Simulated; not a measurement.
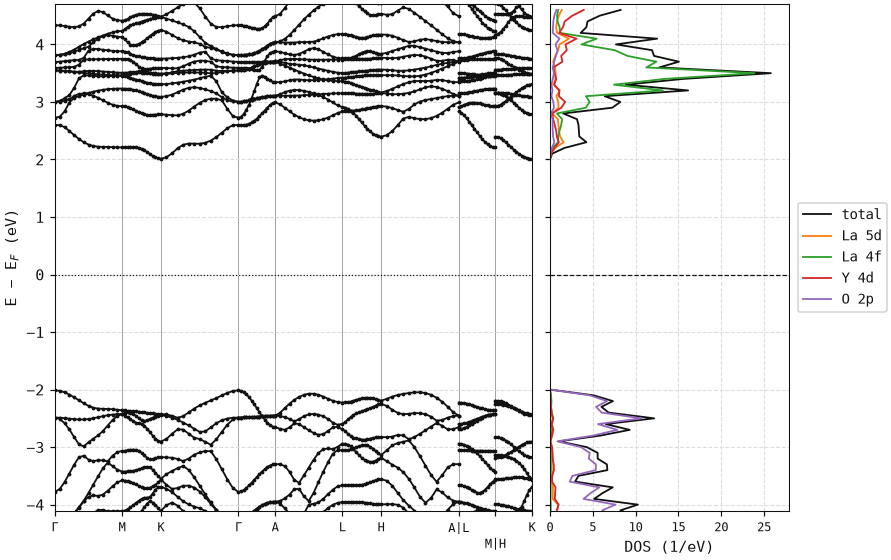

Band structure and density of states. Energies are counted from the Fermi level. The partial curves are projected on Löwdin-orthogonalised atomic shells.

Calculation on LaYO$_{3}$, space group P3m1, 5 atoms in the cell; a = 3.81 Å, b = 3.81 Å, c = 6.05 Å, α = 90.00°, β = 90.00°, γ = 120.00°.

Computed with an electronic-structure code: DFT PBE, scalar-relativistic, plane waves, PAW, no spin polarisation, 6×6×4 k mesh, 420 eV cutoff, Gaussian smearing of 0.02 eV.

**Is there a gap? Give its size, its kind and where the band edges lie.**

The material is gapped. The gap along this path is 4.03 eV and indirect, from the valence-band top at Γ to the conduction-band bottom at K; the smallest direct gap is 4.44 eV, at K.

**How many bands meet at the valence-band top?**

The top valence level at Γ is a single band, not degenerate (spin aside).

The structure is an invented one, so it need not be a known or stable phase.

Cost: the PBE single point behind this (5 atoms in its input) took 2 min (wall time) on one thread of Intel Xeon at 2.5 GHz (Skylake/Cascade Lake), with a peak memory of 0.48 GiB. The host was shared, so the time is rough. The program was a development build.
